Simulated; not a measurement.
Input file:

```
crystal:
  lattice:
    - [2.5221, 0.0, 0.0]
    - [-1.26105, 2.1842026709, 0.0]
    - [0.0, 0.0, 4.1186]
  atoms:
    - { symbol: C, position: [0.6666666667, 0.3333333333, 0.9375] }
    - { symbol: C, position: [0.3333333333, 0.6666666667, 0.4375] }
    - { symbol: C, position: [0.6666666667, 0.3333333333, 0.5625] }
    - { symbol: C, position: [0.3333333333, 0.6666666667, 0.0625] }
hamiltonian:
  xc: pbe
  pseudopotentials: { kind: paw }
kpoints:
  mp_grid: { grid: [12, 12, 7] }
scf:
  occupations: { method: gaussian, width: 0.025 }
output:
  forces: true
  stress: true
  eigenvalues: true
  write_density: true
  write_potential: true
  elf: true
  volumetric_format: npy
```

Command:

```sh
dft run input.yaml --threads 2 --pin off --max-ram 5632MiB --backend cpu --events-out ev --progress --plain --runs-dir out
```

Below, planes, directions and counts refer to the conventional cell (a = 2.52 Å, b = 2.52 Å, c = 4.12 Å, α = 90.00°, β = 90.00°, γ = 120.00°).

Space group P6₃/mmc; computed pressure about 3 GPa in this cell.

Computed with an electronic-structure code Kohn-Sham DFT of a periodic cell, PBE, built-in PAW.

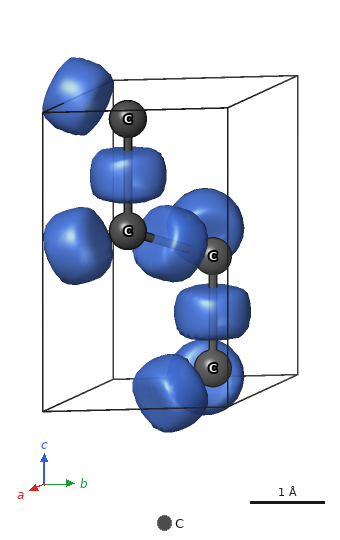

C. Isosurface of the electron localisation function at 0.7 (blue), seen slightly off an axis. Core shells and regions of very low density are left out. Sticks mark near contacts.

In a PAW calculation such maps are meaningful between the atoms, not at the nuclei.

**Identify the bonds, lone pairs and shells in this picture.**

At this value the surface marks out eight regions between bonded C–C atoms (shared pairs), counted in one cell of 4 atoms. Regions shared between cells count once. Along the contacts the grid gives the following. C–C (1.54 Å): the ELF peaks at about 0.95 between the atoms: a shared electron pair.

The PBE single point behind this (4 atoms in its input) took 1.8 s on 2 threads of Intel Xeon at 2.5 GHz (Skylake/Cascade Lake), with a peak memory of 0.31 GiB. The host was shared, and the program was a development build.
